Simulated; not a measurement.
# The (110) face of fcc Pd (8-atom slab): surface electronic structure, part 4 of 4

Aim: the bands that angle-resolved photoemission would see on the (110) face of fcc Pd (8-atom slab), and the vacuum level.

DFT, PBE, plane-wave PAW, default files, scalar-relativistic (the session's first sound run).

So far, work function, upper face (eV): step 3 (relaxation, PBE) 4.77; step 4 (layer-resolved bands, DOS and potential, PBE) 4.77; step 5 (with spin–orbit coupling, PBE spin-orbit) 4.76.

## Step 6: Before relaxation

This step: DFT, PBE, plane-wave PAW, default files, scalar-relativistic.

The unrelaxed cell shows how much of the result comes from relaxation.

input.yaml reads:

```yaml
crystal:
  lattice:
    - [3.893, 0.0, 0.0]
    - [0.0, 2.7527666992, 0.0]
    - [0.0, 0.0, 23.6346834471]
  atoms:
    - { symbol: Pd, position: [1.0, 0.0, 0.7038251] }
    - { symbol: Pd, position: [0.5, 0.5, 0.645589357] }
    - { symbol: Pd, position: [1.0, 0.0, 0.587353614] }
    - { symbol: Pd, position: [0.5, 0.5, 0.529117871] }
    - { symbol: Pd, position: [1.0, 0.0, 0.470882129] }
    - { symbol: Pd, position: [0.5, 0.5, 0.412646386] }
    - { symbol: Pd, position: [1.0, 0.0, 0.354410643] }
    - { symbol: Pd, position: [0.5, 0.5, 0.2961749] }
kpoints:
  mp_grid: { grid: [10, 14, 1] }
scf:
  occupations: { method: fermi_dirac, width: 0.05 }
  n_extra_bands: 9
hamiltonian:
  xc: pbe
  pseudopotentials: { kind: paw }
output:
  forces: true
  write_potential: true
  volumetric_format: []
  dos:
    projected: true
    de: 0.05
    e_range: [-30, 12]
    method: { smearing: { sigma: 0.15, scheme: gaussian } }
  eigenstates:
    kpoints:
      - [0.5, 0.0, 0.0]
      - [0.45, 0.0, 0.0]
      - [0.4, 0.0, 0.0]
      - [0.35, 0.0, 0.0]
      - [0.3, 0.0, 0.0]
      - [0.25, 0.0, 0.0]
      # [... 40 more points ...]
      - [0.5, 0.07142857, 0.0]
      - [0.5, 0.03571429, 0.0]
    e_range: [-8.0, 4.0]
    unfold:
      supercell_matrix: [[1, 0, 0], [0, 1, 0], [0, 0, 1]]
      layers:
        axis: 3
        edges: [0.126932, 0.383529, 0.412645, 0.587355, 0.61647, 0.873067]
```

The run is started by

```
> dft run input.yaml --threads 8 --pin off --max-ram 20480MiB --backend cpu --events-out ev --progress --plain --runs-dir out
```

Numbers of over 12 decimals in the logs are rounded to 6 here.

What it wrote:

```text
[...]
Crystal: 8 atoms, lattice volume = 253.282 Å³
Basis set: ecut = 420 eV, 4959 PW (Γ), exchange–correlation on 54×40×320 points (8 copies of the dense FFT grid, shifted against one another)
Bands: 81, of which v1, the nominal top of the filled ones, is band 72 counted from 1 (71 counted from 0)
Symmetry: 8 space group operations
[...]
k-points: 48 of 140
[...]
SCF iter   1: F=—  HF=-55780.678829 eV  |F-HF|=—  |Δ(HF+E_count)|=         —  Δρ=1.39e-2  dr2=4.18e0  ethr=1.77e-3  ⟨swp⟩=6.7  Hψ=14613  notcnv=0  defer=15
[...]
SCF iter  10: F=-55780.625607 eV  HF=-55780.625607 eV  |F-HF|=1.26e-8  |Δ(HF+E_count)|=   2.42e-7  Δρ=3.89e-6  dr2=7.20e-8  ethr=6.94e-11  ⟨swp⟩=16.4  Hψ=31221  notcnv=0
SCF 1 converged in 10 iterations: F = -55780.625607 eV  dr2 = 7.20e-8
[...]
SCF converged after 10 iterations
Free energy (F): -55780.625607 eV
[...]
Internal energy: -55780.464545 eV  (E = F + TS)
E sigma→0 (E₀):  -55780.545076 eV
Entropy (-TS):   -0.161062 eV (-20.133 meV/atom)
Fermi energy:    6.691124 eV
[...]
--- Forces (eV/Å), atoms counted from 1 ---
  atom   1  Pd     0.00000000     0.00000000    -0.16381229
  atom   2  Pd     0.00000000     0.00000000     0.57293569
  atom   3  Pd    -0.00000000     0.00000000     0.09695042
  atom   4  Pd     0.00000000     0.00000000    -0.08607183
  atom   5  Pd     0.00000000     0.00000000     0.08607183
  atom   6  Pd    -0.00000000     0.00000000    -0.09695042
  atom   7  Pd     0.00000000     0.00000000    -0.57293569
  atom   8  Pd     0.00000000     0.00000000     0.16381229
  max |Σ_I F_I| component: 2.78e-17 eV/Å
--- Band table (eV; the first three rows and the last of 48) ---
  k-point 0: bands = [... 68 lower, 6.1171, 6.3260, 6.4483, 6.5816, 6.6385, 6.8053, 6.8817, 6.9510, ... 5 higher]
  k-point 1: bands = [... 68 lower, 6.1772, 6.2503, 6.4768, 6.5025, 6.5472, 6.7851, 6.9167, 6.9450, ... 5 higher]
  k-point 2: bands = [... 68 lower, 6.1137, 6.1605, 6.3733, 6.3793, 6.4975, 6.8315, 6.9581, 7.0987, ... 5 higher]
  k-point 47: bands = [... 68 lower, 6.7426, 6.7426, 6.8705, 6.8705, 8.5545, 8.5545, 10.2920, 10.2920, ... 5 higher]
```

Wall time 15 s (8 threads of Arm Neoverse V2, shared host); peak memory 1.5 GiB; 1.9 min of CPU time.

This step gave:

```
free energy               : -55780.6256 eV
energy at zero smearing   : -55780.5451 eV
smearing term TS          : 0.1611 eV
Fermi energy              : 6.691 eV
DOS at the Fermi level    : 19.37 states/eV/cell
work function, upper face : 4.736 eV
work function, lower face : 4.736 eV
```

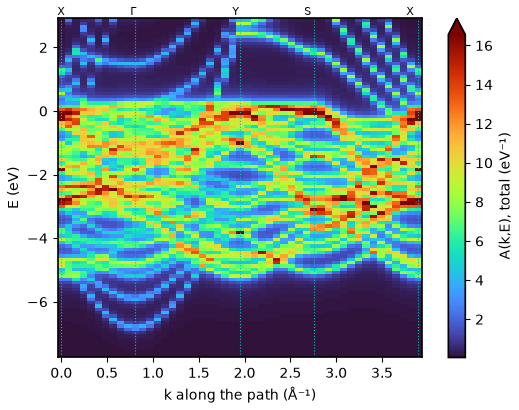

A(k,E), total over k along the path and E. Zero: Fermi level.

Peaks of A(k,E) at the labelled points: for each region the eleven nearest the zero at most, each over 6 % of that point's highest, and the highest may be left out; weight and spread sum the levels within three half widths or 0.3 eV, so near peaks share levels. Peaks of the spectral function, the first 40 of 128 rows:

```
point  weight on  E (eV)  A (1/eV)  weight near the peak  rms spread of levels (eV)
    X      total   -2.76     19.18                     8                      0.102
    X      total   -2.42      13.1                     4                      0.051
    X      total   -2.36      12.9                     4                      0.051
    X      total   -1.82     16.99                     6                      0.143
    X      total   -1.52     10.42                     6                      0.222
    X      total   -1.26     10.26                     6                      0.198
    X      total   -1.04     9.881                     4                      0.116
    X      total    -0.5     10.91                     6                      0.114
    X      total   -0.26     19.35                    10                      0.153
    X      total    0.58     8.726                     2                          0
    X      total    1.24     8.172                     2                          0
    X        top   -2.78     3.363                 1.475                      0.108
    X        top   -2.42     3.677                 1.121                      0.051
    X        top   -1.82     4.858                 1.789                      0.145
    X        top   -1.52     3.281                 1.918                      0.221
    X        top   -1.26     3.321                 1.857                      0.193
    X        top   -1.04     2.704                 1.212                      0.115
    X        top    -0.5     2.045                 1.256                      0.103
    X        top   -0.26     4.721                 2.483                      0.144
    X        top   -0.06     5.176                 2.868                      0.131
    X        top    0.58     2.302                 0.522                          0
    X        top    1.24     2.425                 0.596                          0
    X     middle   -2.88     8.227                 3.729                      0.091
    X     middle   -2.76     9.195                 3.729                      0.091
    X     middle   -2.42     4.121                 1.173                      0.051
    X     middle   -1.82     6.052                 2.021                      0.137
    X     middle   -1.52     3.088                 1.646                      0.217
    X     middle   -1.26     2.529                 1.658                      0.207
    X     middle   -1.04     3.118                 1.078                      0.114
    X     middle   -0.52     4.891                 2.718                      0.119
    X     middle   -0.26     8.198                  3.93                      0.148
    X     middle    0.58     3.335                 0.779                          0
    X     middle    1.24     2.351                  0.57                          0
    Γ      total   -1.84     13.24                     4                      0.048
    Γ      total    -1.4     10.89                     5                      0.127
    Γ      total   -1.14     10.54                     6                       0.16
    Γ      total   -0.98     11.19                     6                      0.154
    Γ      total   -0.78     10.32                     5                      0.152
    Γ      total   -0.58     6.868                     4                      0.172
    Γ      total   -0.34     7.294                     5                      0.187
```

The DOS has structure finer than the step of the table below, so its rows give means over 0.5 eV, whole bins alone (the curve runs from -8.62 to 2.58 eV). Peaks (eV: height): total -4.42: 15.0, -2.42: 21.6, -0.12: 22.0; Pd 4d -4.42: 14.1, -2.42: 20.6, -0.12: 21.1; Pd 5p* -4.72: 1.25, 0.28: 1.57, 1.77: 2.55, 2.48: 2.37; Pd 5s -4.53: 0.0654.

* holds the states left over by the projection beside any projected weight of its own. DOS against E, zero at the Fermi level; means over each step; values in states/eV/cell:

```
E (eV)   total    Pd 4d  Pd 5p*    Pd 5s
  -7.5       0        0  3.2e-6        0
  -7.0  0.0652  0.00100  0.0642   1.6e-6
  -6.5   0.387   0.0143   0.372   2.8e-5
  -6.0   0.586   0.0690   0.517   2.3e-4
  -5.5    1.24    0.443   0.796  0.00316
  -5.0    7.18     6.07    1.06   0.0470
  -4.5    13.9     12.9   0.958   0.0609
  -4.0    12.3     11.8   0.542   0.0316
  -3.5    12.7     12.2   0.514   0.0149
  -3.0    15.7     15.0   0.755  0.00976
  -2.5    19.8     18.9   0.863  0.00806
  -2.0    15.0     14.2   0.797  0.00438
  -1.5    16.6     15.7   0.821  0.00525
  -1.0    16.2     15.4   0.783  0.00497
  -0.5    17.5     16.7   0.834  0.00488
   0.0    17.1     16.1    1.08  0.00521
   0.5    2.91     1.64    1.27  0.00324
   1.0    2.15    0.565    1.58  0.00278
   1.5    2.14    0.375    1.76  0.00187
   2.0    2.31    0.287    2.02  0.00124
```

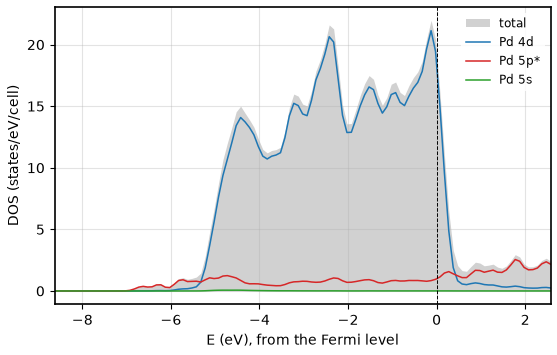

DOS against E.

Maxima picked by a test of local sharpness, so broad peaks and shoulders can be missing; peaks within 0.45 eV of a curve's cut are left out. Valence peaks, by row:

```
photon energy (eV)  binding energy (eV)  height (% of the maximum within 13 eV)  main shell  its share (%)
              21.2                  4.2                                   63.63       Pd 4d          99.88
              21.2                  2.4                                     100       Pd 4d           99.9
              21.2                  1.5                                    91.9       Pd 4d           99.9
              21.2                  0.3                                    96.8       Pd 4d          99.91
               150                  2.4                                     100       Pd 4d          99.82
               150                  1.5                                   94.83       Pd 4d          99.82
               150                 0.35                                   99.18       Pd 4d          99.84
              1487                  4.2                                   66.01       Pd 4d          99.75
              1487                 2.45                                     100       Pd 4d          99.82
              1487                  1.5                                   89.92       Pd 4d          99.81
              1487                  0.3                                   95.36       Pd 4d          99.83
              2984                 4.25                                   66.48       Pd 4d           99.5
              2984                 2.45                                     100       Pd 4d          99.67
              2984                  1.5                                   89.58       Pd 4d          99.64
              2984                  0.3                                   95.09       Pd 4d          99.69
              5950                 4.25                                   66.84       Pd 4d          98.95
              5950                 2.45                                     100       Pd 4d          99.34
              5950                  1.5                                   89.42       Pd 4d          99.29
              5950                  0.3                                   94.93       Pd 4d          99.39
```

The planar mean, electrostatic potential oscillates, so the rows of the table below give means over windows of 1.33 Å about each position, cut where the curve ends. Its maxima inside the range that stand out by 2 % of the span (Å: eV): 7.7: -6.59, 9.0: -6.98, 10.5: -7.02, 11.8: -6.95, 13.1: -7.02, 14.6: -6.98, 16.0: -6.59. Its minima: 7.1: -9.75, 8.4: -10.3, 9.7: -10.5, 11.1: -10.4, 12.6: -10.4, 13.9: -10.5, 15.2: -10.3, 16.5: -9.75.

From the Fermi level. Table of planar mean, electrostatic potential by z; means over each step:

```
z (Å)  planar mean, electrostatic potential (eV)
 0.67                                       4.74
 2.00                                       4.74
 3.33                                       4.73
 4.66                                       4.64
 5.99                                       1.14
 7.32                                      -7.99
 8.64                                      -8.55
 9.98                                      -8.66
11.30                                      -8.65
12.64                                      -8.67
13.96                                      -8.67
15.30                                      -8.52
16.62                                      -7.32
17.95                                       3.12
19.29                                       4.69
20.62                                       4.73
21.95                                       4.74
23.27                                       4.74
```

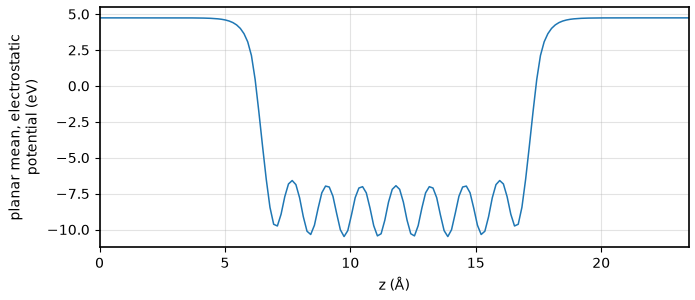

Planar mean, electrostatic potential against z.

Spectra as before, but with a recipe of its own (widths, and in some runs the light), which changes peak heights and what is resolved: Gaussian 0.2 eV, Lorentzian 0.2 eV plus 0.05 times the binding energy, linear light, analyser at 54.7°, emission 60° from the normal, Fermi edge at 300 K; some photon energies differ too.

Levels are drawn here with a half width of 0.08 eV, so heights of A(k,E) don't compare between steps with other widths.

The two runs compared:

```
                               quantity  this run  base run  difference
         work function, upper face (eV)     4.736    4.7698     -0.0338
         work function, lower face (eV)     4.736    4.7698     -0.0338
DOS at the Fermi level (states/eV/cell)    19.373    19.350      0.0232
```

The two runs differ clearly in the work function, upper face: 4.74 eV against 4.77 eV.

## Step 7: Maps in the surface zone

Analysers record intensity over the zone at fixed energy, so the same weights are taken on a square grid of wave vectors.

input.yaml reads:

```yaml
crystal:
  lattice:
    - [3.893, 0.0, 0.0]
    - [0.0, 2.7527666992, 0.0]
    - [0.0, 0.0, 23.6346834471]
  atoms:
    - { symbol: Pd, position: [1.0, 0.0, 0.7058062962] }
    - { symbol: Pd, position: [0.5, 0.5, 0.6505229055] }
    - { symbol: Pd, position: [1.0, 0.0, 0.5894327341] }
    - { symbol: Pd, position: [0.5, 0.5, 0.529117871] }
    - { symbol: Pd, position: [1.0, 0.0, 0.470882129] }
    - { symbol: Pd, position: [0.5, 0.5, 0.4105672659] }
    - { symbol: Pd, position: [1.0, 0.0, 0.3494770945] }
    - { symbol: Pd, position: [0.5, 0.5, 0.2941937038] }
kpoints:
  mp_grid: { grid: [10, 14, 1] }
scf:
  occupations: { method: fermi_dirac, width: 0.05 }
  n_extra_bands: 9
hamiltonian:
  xc: pbe
  pseudopotentials: { kind: paw }
output:
  forces: true
  write_potential: true
  volumetric_format: []
  eigenstates:
    kpoints:
      - [0.1232799, 0.3800653, 0.0]
      - [0.2328699, 0.3800653, 0.0]
      - [0.3424599, 0.3800653, 0.0]
      - [0.4520499, 0.3800653, 0.0]
      - [-0.4383601, 0.3800653, 0.0]
      - [-0.32877, 0.3800653, 0.0]
      # [... 73 more points ...]
      - [-0.10959, 0.0, 0.0]
      - [0.0, 0.0, 0.0]
    e_range: [-3.0, 1.5]
    unfold:
      supercell_matrix: [[1, 0, 0], [0, 1, 0], [0, 0, 1]]
      layers:
        axis: 3
        edges: [0.124951, 0.380023, 0.41417, 0.58583, 0.619977, 0.875049]
```

What it wrote:

```text
[...]
Crystal: 8 atoms, lattice volume = 253.282 Å³
Basis set: ecut = 420 eV, 4959 PW (Γ), exchange–correlation on 54×40×320 points (8 copies of the dense FFT grid, shifted against one another)
Bands: 81, of which v1, the nominal top of the filled ones, is band 72 counted from 1 (71 counted from 0)
Symmetry: 8 space group operations
[...]
k-points: 48 of 140
[...]
SCF iter   1: F=—  HF=-55780.734265 eV  |F-HF|=—  |Δ(HF+E_count)|=         —  Δρ=1.35e-2  dr2=3.98e0  ethr=1.77e-3  ⟨swp⟩=6.7  Hψ=14623  notcnv=0  defer=10
[...]
SCF iter  11: F=-55780.687446 eV  HF=-55780.687446 eV  |F-HF|=1.99e-8  |Δ(HF+E_count)|=   4.18e-8  Δρ=3.58e-6  dr2=6.46e-8  ethr=6.94e-11  ⟨swp⟩=10.0  Hψ=25757  notcnv=0
SCF 1 converged in 11 iterations: F = -55780.687446 eV  dr2 = 6.46e-8
[...]
SCF converged after 11 iterations
Free energy (F): -55780.687446 eV
[...]
Internal energy: -55780.525755 eV  (E = F + TS)
E sigma→0 (E₀):  -55780.606601 eV
Entropy (-TS):   -0.161691 eV (-20.211 meV/atom)
Fermi energy:    6.663778 eV
[...]
--- Forces (eV/Å), atoms counted from 1 ---
  atom   1  Pd     0.00000000     0.00000000    -0.00189734
  atom   2  Pd     0.00000000     0.00000000     0.01768230
  atom   3  Pd    -0.00000000     0.00000000    -0.01722467
  atom   4  Pd     0.00000000     0.00000000     0.15371755
  atom   5  Pd     0.00000000     0.00000000    -0.15371755
  atom   6  Pd    -0.00000000     0.00000000     0.01722467
  atom   7  Pd     0.00000000     0.00000000    -0.01768230
  atom   8  Pd     0.00000000     0.00000000     0.00189734
  max |Σ_I F_I| component: 9.54e-18 eV/Å
--- Band table (eV; the first three rows and the last of 48) ---
  k-point 0: bands = [... 68 lower, 6.0742, 6.2865, 6.4663, 6.5405, 6.5962, 6.7955, 6.8571, 6.9162, ... 5 higher]
  k-point 1: bands = [... 68 lower, 6.1233, 6.2268, 6.4237, 6.4675, 6.5778, 6.7369, 6.8992, 6.9149, ... 5 higher]
  k-point 2: bands = [... 68 lower, 6.0703, 6.1256, 6.3639, 6.3655, 6.4242, 6.8163, 6.9360, 7.0626, ... 5 higher]
  k-point 47: bands = [... 68 lower, 6.7144, 6.7144, 6.8096, 6.8096, 8.5892, 8.5892, 10.2297, 10.2297, ... 5 higher]
```

It took 20 s on 8 threads; peak memory 1.5 GiB; 2.5 min of CPU time.

This step gave:

```yaml
free_energy: -55780.6874 eV
energy_at_zero_smearing: -55780.6066 eV
smearing_term_ts: 0.1617 eV
fermi_energy: 6.664 eV
work_function_upper_face: 4.770 eV
work_function_lower_face: 4.770 eV
```

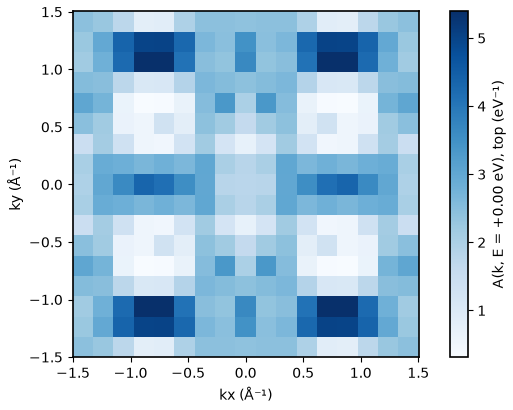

A(k, E = +0.00 eV), top over kx and ky. Zero: Fermi level; centre [0, 0, 0]; axes [1, 0, 0], [0, 1, 0].

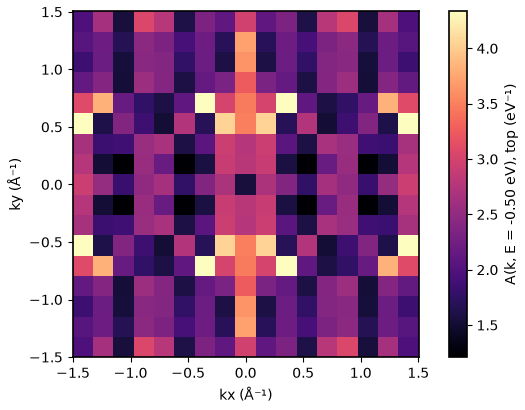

A(k, E = -0.50 eV), top over kx and ky. Zero: Fermi level; centre [0, 0, 0]; axes [1, 0, 0], [0, 1, 0].

Levels are drawn here with a half width of 0.08 eV, so heights of A(k,E) don't compare between steps with other widths.

In the map at +0.00 eV the intensity peaks 1.38 Å⁻¹ from the map's centre (the map runs past the first zone), and 74 % of the points pass 30 % of that peak; the grid step of 0.18 Å⁻¹ is coarse against sharp contours.

## Step 8: Summary of results

| Item | Value |
| --- | --- |
| work function | 4.77 eV |
| Pd 4d centre of the filled part above −10 eV, from the plotted curve, middle | -2.42 eV |
| Pd 4d centre of the filled part above −10 eV, from the plotted curve, layer 1 | -1.84 eV |
| Pd 4d centre of the filled part above −10 eV, from the plotted curve, layer 3 | -2.44 eV |

What this shows: The Fermi level of the (110) face of fcc Pd (8-atom slab) lies 4.77 eV below the vacuum. Only the strongest levels a point were stored, too few to count surface states. With spin-orbit coupling on, the work function stays within 0.02 eV. With the starting positions, the work function moves from 4.77 to 4.74 eV. Small or evenly spaced maxima in the DOS and spectra can be ripples of the k-mesh or the slab's few quantum-well levels. The slab's own atoms span 9.7 Å, so bulk bands appear as a few quantum-well levels, and states of the two faces can mix.

[Logs are printed without paths, hosts, clocks, repeated set-up lines and the standing remarks that a program may print on its own settings, such as how far it seeks lower states.]

[Hosts, paths, dates, database ids (printed as entryN), source tags and the programs' standing remarks are cut or masked in the printed files.]

[Maps of the electrostatic potential energy from the program leave out the sawtooth potential of an applied field or a dipole correction, so their vacuum need not be flat; work functions include it.]
